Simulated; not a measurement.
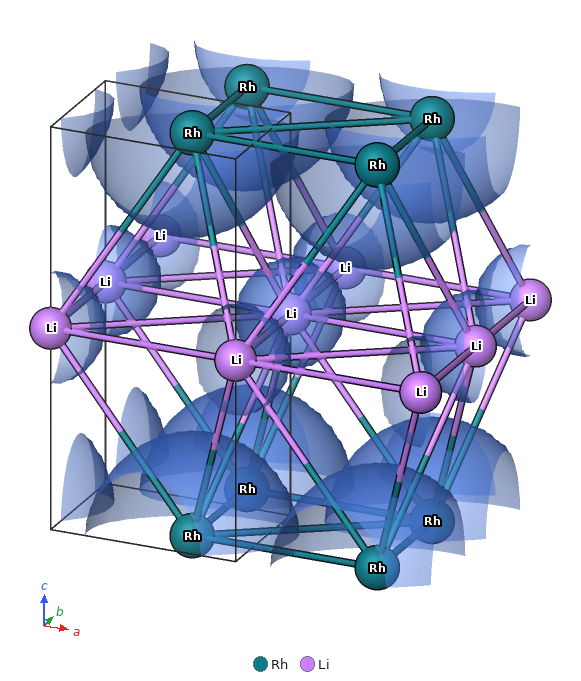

*LiRh. Isosurface of the valence electron density at 0.5 e/Å³ (blue), seen slightly off an axis. Sticks mark near contacts.*

Space group P-6m2; a structure from a database of computed crystals, not necessarily the ambient phase; computed pressure about −5 GPa in this cell.

Level of theory: Kohn-Sham DFT of a periodic cell, LC-wPBE, built-in PAW.

The density is the valence pseudo-density of a PAW calculation; it isn't the true density close to the nuclei.

Q: Which contacts does the surface bridge?

A: At this value the density breaks into separate islands; it holds about 80 % of the electrons treated as valence (semicore included). It bridges none of the near contacts. It is pinched off along the shortest Li–Rh (2.63 Å), Rh–Rh (2.63 Å) and Li–Li (2.63 Å) contacts. On the grid the lowest density along these lines, outside the cores, is 0.13 e/Å³ (Li–Rh, 2.63 Å), 0.41 e/Å³ (Rh–Rh, 2.63 Å) and 0.06 e/Å³ (Li–Li, 2.63 Å).

Time and hardware: the LC-wPBE single point behind this (2 atoms in its input) took 13 s (wall time) on 2 threads of Arm Neoverse V1, with a peak memory of 0.68 GiB. The host was shared, so the time is rough. The program was a development build.
